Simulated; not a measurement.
# Single-point calculation, with input and output: CrN

- system: CrN (R-3m, 4 atoms in the cell)
- method: DFT PBE, scalar-relativistic, plane waves, PAW, spin-polarised

The structure derives from a Materials Project entry. It belongs to a series of runs on one base structure; here: small parallel starting moments. Figures and captions count atoms from 1; the log counts them from 0 in places.

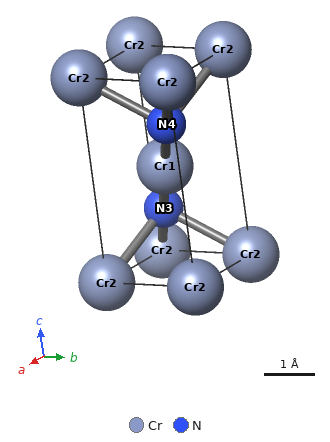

The structure (ball-and-stick view of the reduced cell, seen slightly off an axis; atoms are numbered from 1 in the order of the input). Near neighbours in the crystal (not all of them lie inside the picture): Cr has 6 N at 2.08 Å; N has 6 Cr at 2.08 Å.

Summary:

| quantity | value |
| --- | --- |
| outcome | converged |
| space group (tolerance 0.01 Å) | R-3m (166) |
| electrons treated | 38 |
| free energy | −7524.7741 eV |
| Fermi energy | 17.139 eV |
| gap on the k-point mesh | none (metallic) |
| net moment of the cell | 4.83 μB |
| integrated absolute moment | 4.94 μB |
| pressure | −2.51 GPa |
| largest force (length of the vector) | 0.003 eV/Å |
| hardware | 1 thread of Arm Neoverse V1, 24 GiB of memory available, shared host |
| wall time | 2.4 min |
| peak memory | 0.99 GiB |

Input:
```yaml
crystal:
  lattice:
    - [1.5045756221, 0.8686671404, 4.560258068]
    - [-1.5045756221, 0.8686671404, 4.560258068]
    - [0.0, -1.7373342808, 4.560258068]
  atoms:
    - { symbol: Cr, position: [0.5, 0.5, 0.5], spin: 0.5 }
    - { symbol: Cr, position: [0.0, 0.0, 0.0], spin: 0.5 }
    - { symbol: "N", position: [0.749986, 0.749986, 0.749986] }
    - { symbol: "N", position: [0.250014, 0.250014, 0.250014] }
basis:
  ecutwfc: 420
kpoints:
  mp_grid: { grid: [18, 18, 18] }
hamiltonian:
  xc: pbe
scf:
  occupations: { method: gaussian, width: 0.1 }
  lower_state_search: "off"
output:
  forces: true
  stress: true
  eigenvalues: true
  populations: true
magnetization:
  spin_polarized: true
```

Launch command:
```bash
dft run input.yaml --threads 1 --pin off --max-ram 2560MiB --backend cpu --events-out ev --progress --plain --runs-dir out
```

Log:
```
basis.fft_grid_basis auto: the FFT boxes are laid along the combinations [[1, 0, -1], [0, 1, -1], [0, 0, 1]] of the cell's own vectors, 3.009, 3.009 and 4.880 Å long. The dense box has 24×24×36 points. Along the cell's own vectors, as sized, it would have 36×36×36, 2.25 times as many. Of the 12 symmetry operations that the crystal satisfies within crystal.symmetry.tolerance (time reversal apart; of a slab, those that keep its plane) the dense box along the cell's own vectors carries 12, and the one as laid loses 8 of those. basis.fft_grid_basis: typed keeps the cell's own vectors: state it where this run's energies or levels are differenced outside the engine with another run's, or held beside a run that keeps those vectors.
Engine: dft, aarch64-unknown-linux-gnu
Pseudopotentials: kind: paw
Pseudopotential: Cr, paw, valence charge 14, recommended cutoff 420 eV (normal), Cr.paw
Pseudopotential: N, paw, valence charge 5, recommended cutoff 420 eV (normal), N.paw
Functional definition: PBE
  parameter kappa = 0.804
  parameter beta = 0.06672455060314922
  exchange = pbe_x(kappa = kappa, mu = beta*pi^2/3)
  correlation = pbe_c(beta = beta)
Crystal: 4 atoms, lattice volume = 35.761 Å³
Basis set: ecut = 420 eV, 663 PW (Γ), FFT grids on a1−a3, a2−a3, a3, exchange–correlation on 48×48×72 points (8 copies of the dense FFT grid, shifted against one another)
Bands: 24, of which v1, the nominal top of the filled ones, is band 19 counted from 1 (18 counted from 0)
Symmetry: 12 space group operations
Space group: R-3m (ITA 166), of the structure as read, at distance tolerance 3.3e-5 Å
Magnetic group: BNS 166.97 (UNI 1327), of the structure as read, at distance tolerance 3.3e-5 Å
k-points: 580 of 5832
Non-local potential: Cr, projectors of the file, l = 0: 3, l = 1: 2, l = 2: 3, l = 3: 1
Non-local potential: N, projectors of the file, l = 0: 2, l = 1: 2, l = 2: 1
PAW form: soft (Blöchl's): semilocal exchange-correlation on the pseudo side does not see the compensation charge
PAW one-centre angular grid: Cr, 590 points (default); XC on 64 Gauss nodes
PAW one-centre angular grid: N, 110 points (default); XC on 64 Gauss nodes
Initial density: superposition of atomic densities (chi_scale 0.1, normalization cell, long waves kept (reshape's long-wave potential 0.00 eV rms))
Starting moments: Σ|m| = 1 μB on 2 of 4 sites
Initial wavefunctions: pseudopotential atomic-orbital guess
Functional: x = pbe(κ = 0.804, μ = 0.2195149727645171), c = pbe(β = 0.06672455060314922)
SCF iter   1: F=—  HF=-7526.825105 eV  |F-HF|=—  |Δ(HF+E_count)|=         —  Δρ=9.86e-2 (↑9.86e-2 ↓9.85e-2)  dr2=1.50e1  dr2_m=9.18e-3  M=1.087 μB ∫|m|=1.089 μB  β_m=1.00  ethr=3.10e-3  ⟨swp⟩=4.2  Hψ=200738  notcnv=0
automatic band count: the SCF goes on with 28 bands, as 24 were too few: the levels above may hold too much charge
preconditioner: auto → Kerker (q_TF=auto, 2.756 Å⁻¹)  [metal: Δε(μ)=0.000 eV  Ē_g=10.306 eV  σ=0.100 eV  W_gap=0.00  n_scr=16 (ndim 8)  ℏωp=29.1 eV  f_vac=0.000  D(μ)=5.27/eV (n_scr^D=90)]
spin=Collinear: Kerker preconditioning applied to the charge; magnetization (m = ρ↑ − ρ↓) channel mixes plain (no charge-response kernel on spin).
SCF iter   2: F=—  HF=-7524.455835 eV  |F-HF|=—  |Δ(HF+E_count)|=    2.37e0  Δρ=4.15e-2 (↑2.31e-2 ↓4.15e-2)  dr2=1.12e0  dr2_m=9.98e-2  M=1.473 μB ∫|m|=1.493 μB  β_m=1.00  ethr=3.10e-3  ⟨swp⟩=3.0  Hψ=71549  notcnv=0  defer=2199
SCF iter   3: F=—  HF=-7524.311423 eV  |F-HF|=—  |Δ(HF+E_count)|=   1.44e-1  Δρ=2.40e-2 (↑2.40e-2 ↓2.24e-2)  dr2=1.50e-1  dr2_m=8.15e-2  M=1.831 μB ∫|m|=1.883 μB  β_m=1.00  ethr=2.94e-3  ⟨swp⟩=2.0  Hψ=48908  notcnv=0  defer=2239
SCF iter   4: F=—  HF=-7524.310475 eV  |F-HF|=—  |Δ(HF+E_count)|=   9.48e-4  Δρ=2.10e-2 (↑1.30e-2 ↓2.10e-2)  dr2=2.95e-1  dr2_m=4.73e-2  M=2.136 μB ∫|m|=2.195 μB  β_m=1.00  ethr=3.95e-4  ⟨swp⟩=2.0  Hψ=58158  notcnv=0  defer=2254
SCF iter   5: F=—  HF=-7524.335800 eV  |F-HF|=—  |Δ(HF+E_count)|=   2.53e-2  Δρ=1.74e-2 (↑8.56e-3 ↓1.74e-2)  dr2=5.82e-2  dr2_m=4.98e-2  M=2.432 μB ∫|m|=2.504 μB  β_m=1.00  ethr=3.95e-4  ⟨swp⟩=1.5  Hψ=35564  notcnv=0  defer=2254
SCF iter   6: F=—  HF=-7524.370598 eV  |F-HF|=—  |Δ(HF+E_count)|=   3.48e-2  Δρ=1.54e-2 (↑1.54e-2 ↓1.07e-2)  dr2=8.65e-3  dr2_m=5.51e-2  M=2.730 μB ∫|m|=2.828 μB  β_m=1.00  ethr=1.53e-4  ⟨swp⟩=2.2  Hψ=45894  notcnv=0  defer=2219
SCF iter   7: F=—  HF=-7524.416934 eV  |F-HF|=—  |Δ(HF+E_count)|=   4.63e-2  Δρ=1.22e-2 (↑1.22e-2 ↓1.09e-2)  dr2=1.98e-3  dr2_m=4.31e-2  M=3.009 μB ∫|m|=3.115 μB  β_m=1.00  ethr=2.28e-5  ⟨swp⟩=1.6  Hψ=40779  notcnv=0  defer=2164
SCF iter   8: F=—  HF=-7524.468490 eV  |F-HF|=—  |Δ(HF+E_count)|=   5.16e-2  Δρ=1.42e-2 (↑1.42e-2 ↓8.78e-3)  dr2=1.04e-2  dr2_m=4.25e-2  M=3.283 μB ∫|m|=3.399 μB  β_m=1.00  ethr=5.22e-6  ⟨swp⟩=2.7  Hψ=57546  notcnv=0  defer=2166
SCF iter   9: F=—  HF=-7524.516248 eV  |F-HF|=—  |Δ(HF+E_count)|=   4.78e-2  Δρ=1.12e-2 (↑1.12e-2 ↓8.45e-3)  dr2=4.30e-3  dr2_m=3.09e-2  M=3.523 μB ∫|m|=3.640 μB  β_m=1.00  ethr=5.22e-6  ⟨swp⟩=2.2  Hψ=57649  notcnv=0  defer=2166
SCF iter  10: F=—  HF=-7524.564015 eV  |F-HF|=—  |Δ(HF+E_count)|=   4.78e-2  Δρ=9.02e-3 (↑7.16e-3 ↓9.02e-3)  dr2=1.01e-3  dr2_m=2.13e-2  M=3.731 μB ∫|m|=3.845 μB  β_m=1.00  ethr=5.22e-6  ⟨swp⟩=2.5  Hψ=59942  notcnv=0  defer=2173
SCF iter  11: F=—  HF=-7524.609070 eV  |F-HF|=—  |Δ(HF+E_count)|=   4.51e-2  Δρ=9.94e-3 (↑9.94e-3 ↓6.60e-3)  dr2=4.12e-3  dr2_m=2.19e-2  M=3.928 μB ∫|m|=4.045 μB  β_m=0.30  ethr=2.65e-6  ⟨swp⟩=2.4  Hψ=57623  notcnv=0  defer=2175
Mixer restart at iter 11: flushing history
spin-set hold released at iteration 11 (site moments contracting): the magnetisation degrees of freedom join the quasi-Newton model from the next iteration; the mixer history was flushed
SCF iter  12: F=—  HF=-7524.657441 eV  |F-HF|=—  |Δ(HF+E_count)|=   4.84e-2  Δρ=1.11e-2 (↑1.11e-2 ↓9.24e-3)  dr2=2.39e-3  dr2_m=3.35e-2  M=4.037 μB ∫|m|=4.152 μB  β_m=0.37  ethr=2.65e-6  ⟨swp⟩=2.2  Hψ=54519  notcnv=0  defer=2160
SCF iter  13: F=—  HF=-7524.743490 eV  |F-HF|=—  |Δ(HF+E_count)|=   8.60e-2  Δρ=1.34e-2 (↑1.34e-2 ↓8.38e-3)  dr2=1.28e-2  dr2_m=3.80e-2  M=4.412 μB ∫|m|=4.527 μB  β_m=0.74  ethr=2.65e-6  ⟨swp⟩=2.8  Hψ=59185  notcnv=0  defer=2162
SCF iter  14: F=—  HF=-7524.783152 eV  |F-HF|=—  |Δ(HF+E_count)|=   3.97e-2  Δρ=1.21e-2 (↑1.21e-2 ↓5.94e-3)  dr2=1.34e-1  dr2_m=5.48e-3  M=4.788 μB ∫|m|=4.896 μB  β_m=0.64  ethr=2.65e-6  ⟨swp⟩=2.8  Hψ=69639  notcnv=0  defer=2141
SCF iter  15: F=—  HF=-7524.779138 eV  |F-HF|=—  |Δ(HF+E_count)|=   4.01e-3  Δρ=9.54e-3 (↑9.54e-3 ↓3.31e-3)  dr2=7.47e-2  dr2_m=3.62e-3  M=4.819 μB ∫|m|=4.931 μB  β_m=0.46  ethr=2.65e-6  ⟨swp⟩=2.5  Hψ=65983  notcnv=0  defer=2174
SCF iter  16: F=—  HF=-7524.773996 eV  |F-HF|=—  |Δ(HF+E_count)|=   5.14e-3  Δρ=1.45e-3 (↑1.45e-3 ↓9.29e-4)  dr2=1.69e-3  dr2_m=1.72e-4  M=4.805 μB ∫|m|=4.918 μB  β_m=0.73  ethr=2.65e-6  ⟨swp⟩=2.0  Hψ=59629  notcnv=0  defer=2173
SCF iter  17: F=—  HF=-7524.774084 eV  |F-HF|=—  |Δ(HF+E_count)|=   8.85e-5  Δρ=3.31e-4 (↑3.31e-4 ↓2.48e-4)  dr2=4.47e-5  dr2_m=1.65e-5  M=4.819 μB ∫|m|=4.935 μB  β_m=0.86  ethr=2.65e-6  ⟨swp⟩=1.5  Hψ=37560  notcnv=0  defer=2173
SCF iter  18: F=—  HF=-7524.774112 eV  |F-HF|=—  |Δ(HF+E_count)|=   2.76e-5  Δρ=8.79e-5 (↑8.79e-5 ↓3.94e-5)  dr2=3.09e-6  dr2_m=8.90e-7  M=4.826 μB ∫|m|=4.943 μB  β_m=0.93  ethr=1.18e-7  ⟨swp⟩=2.1  Hψ=47417  notcnv=0  defer=2173
SCF iter  19: F=—  HF=-7524.774112 eV  |F-HF|=—  |Δ(HF+E_count)|=   4.07e-7  Δρ=2.73e-5 (↑2.73e-5 ↓1.34e-5)  dr2=1.47e-7  dr2_m=1.12e-7  M=4.828 μB ∫|m|=4.945 μB  β_m=0.92  ethr=8.12e-9  ⟨swp⟩=2.4  Hψ=48503  notcnv=0  defer=2173
SCF iter  20: F=-7524.774113 eV  HF=-7524.774113 eV  |F-HF|=6.17e-9  |Δ(HF+E_count)|=   5.82e-8  Δρ=3.69e-6 (↑2.43e-6 ↓3.69e-6)  dr2=1.04e-8  dr2_m=9.81e-10  M=4.827 μB ∫|m|=4.945 μB  ethr=2.63e-10  ⟨swp⟩=7.8  Hψ=121489  notcnv=0
SCF 1 converged in 20 iterations: F = -7524.774113 eV  dr2 = 1.04e-8
  greatest PAW one-centre occupation: 1.000 electrons in one spin orbital (limit 2), on the Cr atom at site 1 (counted from 0), in its partial waves of l = 0
```

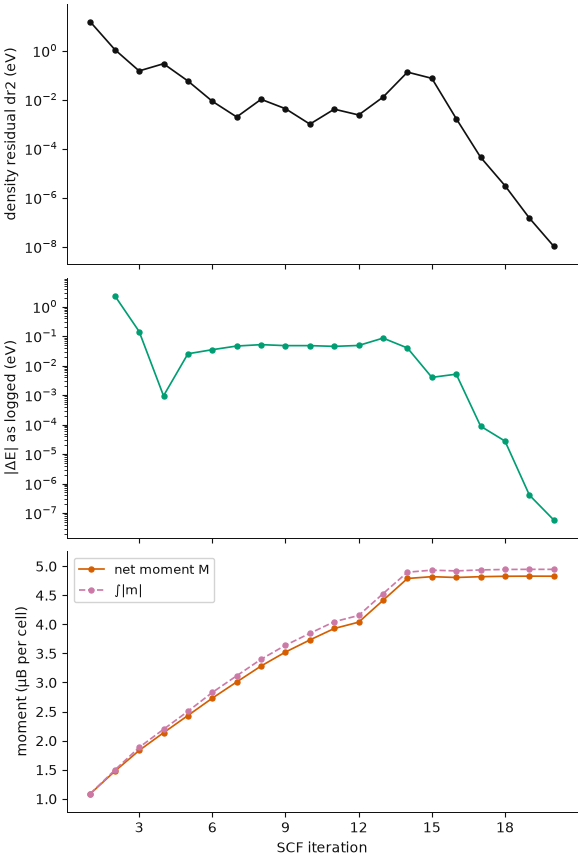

Convergence of the self-consistent field: density residual dr2, size of the energy change and magnetic moment against the SCF iteration. The residual falls unevenly and jumps up by a factor of two or more 4 times on the way down. The net moment goes from 1.1 to 4.8 μB per cell.

```
SCF converged after 20 iterations
Magnetization: 4.8274 μB (21.4137 up, 16.5863 down)
Absolute magnetization: 4.9447 μB (∫|ρ↑−ρ↓|, with the PAW one-centre terms)
Spin contamination: 0.0533 ħ² per cell (⟨S²⟩ above its minimum at these occupations)
Per-site moments (μB) at R_I (Å): [(2.0818383580989734, 0.8572177038026809), (2.0812630542859765, 0.8571310122322361), (-0.021302412010774204, 0.8571310122322366), (-0.021302412010774797, 0.8571310122322361)]
Free energy (F): -7524.774113 eV
Harris-Foulkes:  -7524.774113 eV  (|F-HF|=6.17e-9)
Internal energy: -7524.750245 eV  (E = F + TS)
E sigma→0 (E₀):  -7524.762179 eV
Entropy (-TS):   -0.023867 eV (-5.967 meV/atom)
Fermi energy:    17.138542 eV
--- Per-component energies (eV) ---
  E_band       = -287.987805
  E_kinetic    = 945.360715
  E_local      = -2806.600965  (includes V_loc(G=0)·N_el)
  E_nonlocal   = 252.642780
  E_hartree    = 1173.464728
  E_xc         = -398.642208
  E_vxc        = -508.029128  (∫ρ·V_xc dr)
  E_paw        = -2646.456605  (= ΣΔE_a)
  E_vpaw       = -518.287464  (= ΣTr[D̂ρ^β])
  E_aug_tail   = 0.000822  (compensation charges beyond the density's cutoff)
  E_ewald      = -4044.519512
  E_smearing   = -0.023867  (= −TS)
  E_closure    = 0.000000  (closes the sum)
  Σ components = -7524.774113   (vs F -7524.774113, Δ=0.00e0)
--- Forces (eV/Å), atoms counted from 1 ---
  atom   1  Cr    -0.00000000     0.00000000     0.00000000
  atom   2  Cr    -0.00000000    -0.00000000     0.00000000
  atom   3  N      0.00000000     0.00000000     0.00329487
  atom   4  N      0.00000000    -0.00000000    -0.00329487
  max |Σ_I F_I| component: 1.05e-30 eV/Å
--- Stress (GPa, compression-positive) ---
       -7.431768       0.000000      -0.000000
        0.000000      -7.431768       0.000000
        0.000000       0.000000       7.344169
  P = ⅓ Tr σ = -2.5065 GPa (-25.065 kbar)
--- Band table (eV; the first three rows and the last of 1160) ---
  k-point 0 ↑: bands = ["-56.0761", "-56.0297", "-27.5889", "-27.3668", "-27.3668", "-27.3239", "-27.3239", "-27.2907", "-0.3590", "2.5821", "8.6675", "11.0765", "11.0765", "14.5076", "14.5076", "15.0558", "15.3453", "15.3453", "15.9190", "15.9898", "15.9898", "16.5412", "16.5412", "17.6065", "21.3732", "21.3732", "22.7692", "22.8417"]
  k-point 1 ↑: bands = ["-56.0752", "-56.0295", "-27.5859", "-27.3710", "-27.3676", "-27.3290", "-27.3253", "-27.2922", "-0.3074", "2.5622", "8.7345", "11.0899", "11.1027", "14.2759", "14.3310", "14.7808", "15.0956", "15.4025", "15.7885", "16.1607", "16.5143", "16.5233", "16.7905", "17.5762", "21.0968", "21.3172", "22.9299", "23.1535"]
  k-point 2 ↑: bands = ["-56.0727", "-56.0291", "-27.5768", "-27.3831", "-27.3698", "-27.3438", "-27.3293", "-27.2968", "-0.1563", "2.5080", "8.9276", "11.1218", "11.1785", "13.5918", "13.9735", "14.1827", "15.0114", "15.5122", "16.0782", "16.4527", "16.4748", "16.5564", "17.4967", "17.6261", "20.5283", "21.1616", "23.3835", "23.8231"]
  k-point 579 ↓: bands = ["-53.5444", "-53.5439", "-24.9760", "-24.9756", "-24.8908", "-24.8908", "-24.8903", "-24.8903", "0.9570", "0.9584", "12.2464", "12.2475", "12.9040", "12.9040", "12.9059", "12.9059", "17.9106", "17.9106", "17.9111", "17.9111", "18.2590", "18.2600", "20.5748", "20.5748", "20.5766", "20.5766", "25.2533", "25.2551"]
--- Löwdin populations: 4 sites ---
  site symbol       q [e]    m [muB]
     0     Cr     13.1411     2.4294
     1     Cr     13.1411     2.4288
     2      N      5.7874    -0.0251
     3      N      5.7874    -0.0251
  spilling = 0.003765 (of n_electrons = 38.000000)
```

File populations.tsv:
```
# site	symbol	l	j	q_up	q_dn
# orbitals = lowdin
# n_electrons = 38.000000
# spilling = 0.003765
0	Cr	0_3S	-	0.993653	0.993650
0	Cr	0_4S	-	0.209081	0.181404
0	Cr	1_3P	-	2.994733	2.995112
0	Cr	2_3D	-	3.587776	1.185716
1	Cr	0_3S	-	0.993651	0.993648
1	Cr	0_4S	-	0.209093	0.181410
1	Cr	1_3P	-	2.994730	2.995110
1	Cr	2_3D	-	3.587463	1.185976
2	N	0_2S	-	0.777067	0.774864
2	N	1_2P	-	2.104053	2.131369
3	N	0_2S	-	0.777067	0.774864
3	N	1_2P	-	2.104053	2.131369
```

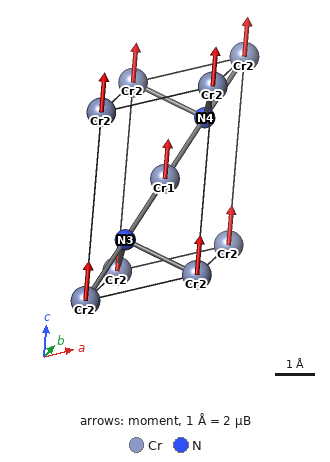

Magnetic moments of the sites as red arrows (ball-and-stick view of the reduced cell, seen slightly off an axis; atoms are numbered from 1 in the order of the input); small moments hardly show. The run is collinear, so the axis drawn is arbitrary. Site moments: Cr1, Cr2 (2.08 μB). They are counted near the atoms and needn't add up to the moment of the cell.
